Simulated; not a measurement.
# Sr2GaSbO6 (I4/m): converging the G0W0 gap, part 2 of 2

Aim: see how the G0W0 gap of Sr2GaSbO6 (I4/m) on LDA moves with empty bands and screening cutoff, and what each rung costs.

G0W0 on LDA, plane waves, PAW; PAW set soft_1. Known limits of the many-body steps: not at the basis limit; no spin-orbit coupling; coarse k mesh.

So far. Step 4 (582 empty bands, screening to 160 eV): Against the run with 4×4×4 mesh, 270 empty bands, screening to 96 eV, PAW set soft_1 files, the gap moves by +0.009 eV.

**5. Changing the k mesh: 2×2×2 mesh, 270 empty bands, screening to 96 eV, PAW set soft_1 files**

A second mesh at equal bands and cutoff isolates the sampling error. Bands and cutoff differ from the step before, so it is read against an earlier run that matches them.

Contents of input.yaml:

```yaml
crystal:
  lattice:
    - [-2.797294, 2.797294, 4.052986]
    - [2.797294, -2.797294, 4.052986]
    - [2.797294, 2.797294, -4.052986]
  atoms:
    - { symbol: Sr, position: [0.75, 0.25, 0.5] }
    - { symbol: Sr, position: [0.25, 0.75, 0.5] }
    - { symbol: Ga, position: [0.0, 0.0, 0.0] }
    - { symbol: Sb, position: [0.5, 0.5, 0.0] }
    - { symbol: O, position: [0.791948, 0.708613, 0.500561] }
    - { symbol: O, position: [0.291387, 0.791948, 0.083335] }
    - { symbol: O, position: [0.708613, 0.208052, 0.916665] }
    - { symbol: O, position: [0.208052, 0.291387, 0.499439] }
    - { symbol: O, position: [0.747908, 0.747908, 0.0] }
    - { symbol: O, position: [0.252092, 0.252092, 0.0] }
kpoints:
  mp_grid: { grid: [2, 2, 2] }
hamiltonian:
  xc: lda
  pseudopotentials: { kind: paw, paw: { folder: soft_1 }, xc_functional: pbe }
scf:
  occupations: { method: fixed }
gw:
  n_empty_bands: 270
  ecut_chi: 96
  qp_bands: [v3, c3]
  qp_kpoints: band_edges
  screening: { model: contour_deformation }
```

On the command line:

```
> dft run input.yaml --threads 2 --pin off --max-ram 92160MiB --backend cuda --events-out ev --progress --plain --runs-dir out --devices 1 --max-vram 13GiB
```

Numbers of over 12 decimals in the logs are rounded to 6 here.

The log of the run:

```text
GPUs: using 1 of 1 available (devices: 1).
[...]
GPU FFT provider: cuFFT
GPU libraries: cuBLAS 13.8.2, cuFFT 12.4.0, cuSOLVER 12.3.4
Crystal: 10 atoms, lattice volume = 126.856 Å³
Basis set: ecut = 420 eV, 2469 PW (Γ)
Bands: 52, of which v1, the nominal top of the filled ones, is band 42 counted from 1 (41 counted from 0)
Symmetry: 8 space group operations
[...]
k-points: 4 of 8
[...]
3    41      8.1260   -25.5297     5.0696   -20.1276  0.7005     7.7868     7.7935  root
     3    42      8.9157   -26.3405     5.0003   -21.0537  0.7126     8.6260     8.6293  root
     3    43     13.4694   -16.6543    -4.0966   -22.1803  0.7441    14.9703    14.8988  root
     3    44     15.7805    -8.4970    -4.5635   -14.2653  0.7824    17.0666    16.9853  root ?
     3    45     15.8727    -8.7903    -4.6970   -14.6405  0.7840    17.1326    17.0259  root ?
[key lines of the parts left out:]
SCF converged after 10 iterations
Free energy (F): -20270.966175 eV
Fermi energy:    8.976112 eV
```

It took 15 s on 1 × NVIDIA H100 80GB HBM3 (shared by 6 runs) with 2 threads of AMD EPYC 7R13 (Zen 3), shared host; peak memory 1.2 GiB.

This step gave:

| Item | Value |
| --- | --- |
| bands summed | 312 |
| RPA ε∞ on this mesh (eigenvalues) | 6.392, 6.441, 6.441 |
| plane waves in the screening matrix | 275 |
| G0W0 gap on the mesh | 2.505 eV |
| k of the valence top | -0.5, -0.5, -0.5 |
| k of the conduction bottom | 0, 0, 0 |
| starting gap on the mesh | 1.174 eV |
| least direct G0W0 gap on the computed points | 2.527 eV |

Against the run with 4×4×4 mesh, 270 empty bands, screening to 96 eV, PAW set soft_1 files, the gap moves by −0.20 eV, while the start moved by −0.03 eV.

**6. Changing the frequency model: 4×4×4 mesh, 270 empty bands, screening to 96 eV, plasmon pole, PAW set soft_1 files**

A plasmon pole stands in for the full frequency dependence of the screening; this run shows what that costs in accuracy.

input.yaml: that of step 5 with these lines changed.

```diff
@@ -17,3 +17,3 @@
 kpoints:
-  mp_grid: { grid: [2, 2, 2] }
+  mp_grid: { grid: [4, 4, 4] }
 hamiltonian:
@@ -28,2 +28,2 @@
   qp_kpoints: band_edges
-  screening: { model: contour_deformation }
+  screening: { model: godby_needs }
```

The log of the run:

```text
GPUs: using 1 of 1 available (devices: 1).
[...]
GPU FFT provider: cuFFT
GPU libraries: cuBLAS 13.8.2, cuFFT 12.4.0, cuSOLVER 12.3.4
Crystal: 10 atoms, lattice volume = 126.856 Å³
Basis set: ecut = 420 eV, 2469 PW (Γ)
Bands: 52, of which v1, the nominal top of the filled ones, is band 42 counted from 1 (41 counted from 0)
Symmetry: 8 space group operations
[...]
k-points: 14 of 64
[...]
1    41      8.3563   -25.7386     4.9105   -20.3744  0.7841     7.9013     7.9025  root
[...]
13    42      8.9026   -26.3537     4.9076   -21.0659  0.7832     8.5215     8.5223  root
    13    43     13.4382   -16.7043    -3.7076   -22.1778  0.8225    15.2408    15.2040  root
    13    44     15.7790    -8.4941    -4.2625   -14.2535  0.8418    17.2846    17.2757  root
    13    45     15.8672    -8.8554    -4.3469   -14.6548  0.8411    17.3291    17.3197  root
[key lines of the parts left out:]
SCF converged after 10 iterations
Free energy (F): -20271.193743 eV
Fermi energy:    8.937302 eV
```

Wall time 57 s (1 × NVIDIA H100 80GB HBM3 (shared by 6 runs) with 2 threads); peak memory 1.9 GiB.

This step gave:

| Property | Result |
| --- | --- |
| bands summed | 312 |
| plasmon-pole fit frequency | 30.22 eV |
| RPA ε∞ on this mesh (eigenvalues) | 4.706, 4.718, 4.718 |
| plane waves in the screening matrix | 275 |
| G0W0 gap on the mesh | 2.754 eV |
| k of the valence top | -0.5, -0.5, -0.5 |
| k of the conduction bottom | 0, 0, 0 |
| starting gap on the mesh | 1.208 eV |
| least direct G0W0 gap on the computed points | 2.759 eV |

Against the run with 4×4×4 mesh, 270 empty bands, screening to 96 eV, PAW set soft_1 files, the gap moves by +0.05 eV.

**7. Changing the files: 4×4×4 mesh, 270 empty bands, screening to 96 eV, hard PAW files**

Other atomic data (hard PAW) test the pseudisation: the cutoff goes from 420 to 1020 eV and the valence electrons from 84 to 98, which opens shells that were frozen.

This step: G0W0 on LDA, plane waves, PAW.

input.yaml: that of step 6 with these lines changed.

```diff
@@ -20,3 +20,3 @@
   xc: lda
-  pseudopotentials: { kind: paw, paw: { folder: soft_1 }, xc_functional: pbe }
+  pseudopotentials: { kind: paw, source: dft }
 scf:
@@ -28,2 +28,2 @@
   qp_kpoints: band_edges
-  screening: { model: godby_needs }
+  screening: { model: contour_deformation }
```

The log of the run:

```text
GPUs: using 1 of 1 available (devices: 1).
[...]
GPU FFT provider: cuFFT
GPU libraries: cuBLAS 13.8.2, cuFFT 12.4.0, cuSOLVER 12.3.4
Crystal: 10 atoms, lattice volume = 126.856 Å³
Basis set: ecut = 1020 eV, 9441 PW (Γ)
Bands: 59, of which v1, the nominal top of the filled ones, is band 49 counted from 1 (48 counted from 0)
Symmetry: 8 space group operations
[...]
k-points: 14 of 64
[...]
1    48      8.9933   -25.7367     4.9031   -20.3738  0.7388     8.5281     8.5336  root
[...]
13    49      9.5400   -26.3515     4.8766   -21.0652  0.7430     9.1267     9.1304  root
    13    50     14.0724   -16.7060    -3.8893   -22.1894  0.7745    15.7179    15.6665  root
    13    51     16.4158    -8.4915    -4.3372   -14.2522  0.8102    17.8774    17.8393  root
    13    52     16.5046    -8.8445    -4.4090   -14.6452  0.8112    17.9312    17.8964  root
[key lines of the parts left out:]
SCF converged after 10 iterations
Free energy (F): -27677.065595 eV
Fermi energy:    9.575211 eV
```

It took 56 s on 1 × NVIDIA H100 80GB HBM3 (shared by 6 runs) with 2 threads; peak memory 2.2 GiB; 84 s of CPU time.

This step gave:

- bands summed: 319
- RPA ε∞ on this mesh (eigenvalues): 4.713, 4.726, 4.726
- plane waves in the screening matrix: 275
- G0W0 gap on the mesh: 2.700 eV
- k of the valence top: -0.5, -0.5, -0.5
- k of the conduction bottom: 0, 0, 0
- starting gap on the mesh: 1.201 eV
- least direct G0W0 gap on the computed points: 2.706 eV

Against the run with 4×4×4 mesh, 270 empty bands, screening to 96 eV, PAW set soft_1 files, the gap moves by −0.003 eV.

**8. The runs together**

Times are wall times on 1 × NVIDIA H100 80GB HBM3 (shared by 6 runs) with 2 threads of AMD EPYC 7R13 (Zen 3), shared host, good to a factor of about two.

```tsv
mesh	files	frequency	bands summed	cutoff (eV)	start (eV)	G0W0 (eV)	time	host memory (GiB)
4×4×4	PAW set soft_1	contour deformation	137	48	1.208	2.804	19 s	1.2
4×4×4	PAW set soft_1	contour deformation	312	96	1.208	2.703	41 s	1.5
4×4×4	PAW set soft_1	contour deformation	624	160	1.208	2.712	44 s	2.6
2×2×2	PAW set soft_1	contour deformation	312	96	1.174	2.505	15 s	1.2
4×4×4	PAW set soft_1	plasmon pole	312	96	1.208	2.754	57 s	1.9
4×4×4	hard PAW	contour deformation	319	96	1.201	2.700	56 s	2.2
```

The parts of the quasiparticle energy at the two band edges (eV; QP = start + Σx + Σc − Vxc):

```tsv
run	edge	start	Σx	Σc	Vxc	Z	QP
137 bands	valence top	8.94	-26.26	5.16	-20.85	0.75	8.70
137 bands	conduction bottom	10.15	-16.84	-1.82	-20.02	0.80	11.50
312 bands	valence top	8.90	-26.35	4.88	-21.07	0.74	8.50
312 bands	conduction bottom	10.15	-16.84	-2.12	-20.02	0.80	11.20
624 bands	valence top	8.90	-26.35	4.64	-21.07	0.74	8.25
624 bands	conduction bottom	10.15	-16.84	-2.36	-20.02	0.79	10.97
```

 Where G0W0 reorders the edges (312 bands and 624 bands), the two states listed lie further apart at the start than the starting gap.

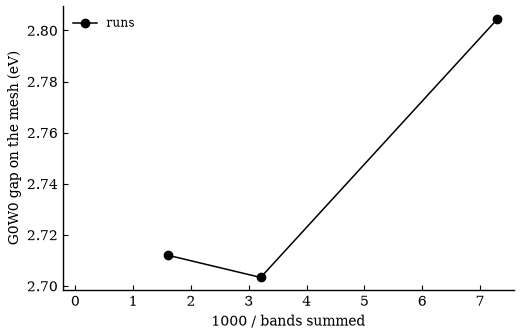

The gap against one over the number of bands.

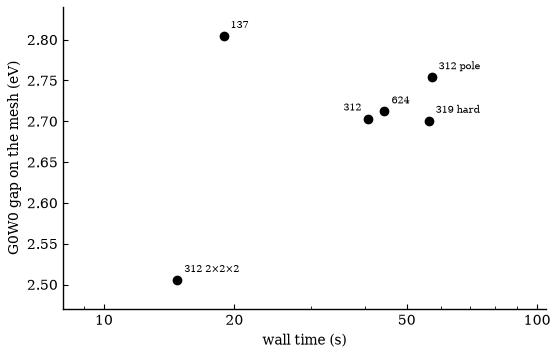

Result against wall time.

**9. Summary of results**

```yaml
137_bands_48_ev: 2.804 eV
312_bands_96_ev: 2.703 eV
624_bands_160_ev: 2.712 eV
mesh_and_start: 4×4×4, LDA
```

What this shows: From 137 to 624 bands the gap moves by −0.09 eV while the time grows 2.4-fold. The gap turns back along the series, so no limit is drawn from it. On the 2×2×2 mesh in place of 4×4×4 the gap differs by −0.20 eV, of which −0.03 eV is already in the start. The plasmon-pole model gives +0.05 eV against contour deformation, 3 % of the correction, and saved no time in this program. Hard PAW files move the gap by −0.003 eV at equal bands and cutoff, −0.01 eV of it in the start. The many-body steps are scalar-relativistic: spin-orbit coupling is not in them.

[Paths, hosts, dates, memory and timing lines, banners, echoed tables and standing remarks are left out of the program output.]

[Logs are printed without paths, hosts, clocks, repeated set-up lines and the standing remarks that a program may print on its own settings, such as how far it seeks lower states.]

[Runs of the session that timed out or met a known fault of the program may be left out.]

[Cells called generated may have been cut or substituted from an entry of the Crystallography Open Database or the Materials Project.]

[Hosts, paths, dates, database ids (printed as entryN), source tags and the programs' standing remarks are cut or masked in the printed files.]
